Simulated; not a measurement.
# Neighbours in GdB₂, shell by shell

GdB₂ (space group P6/mmm, No. 191), with a = 3.295 Å and c = 3.951 Å. This is the relaxed structure, by PBE.

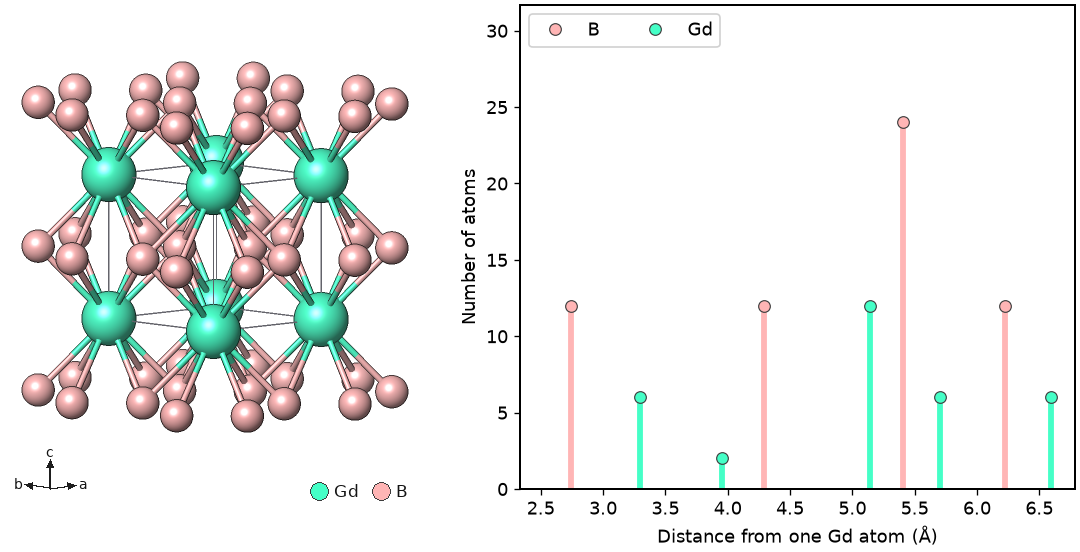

Counting outward from one Gd, the atoms come in shells: 12 B at 2.74 Å, 6 Gd at 3.29 Å, 2 Gd at 3.95 Å and 12 B at 4.29 Å. A pair distribution function has its peaks at these distances, each broadened by the atoms' motion. The nearest other Gd atoms lie 3.29 Å away, 1.20 times as far as the first shell.

```
distance (Å)  element  atoms
       2.742        B     12
       3.295       Gd      6
       3.951       Gd      2
       4.287        B     12
       5.144       Gd     12
       5.407        B     24
       5.707       Gd      6
       6.224        B     12
       6.590       Gd      6
```

The run says nothing on whether this crystal structure is the stable one.

Measured cost: 12 s on 4 threads of Arm Neoverse V2, shared host (cell relaxation, PBE, spin-polarised, GdB2, 3 atoms, k-mesh 12×12×10, cutoff 420 eV).
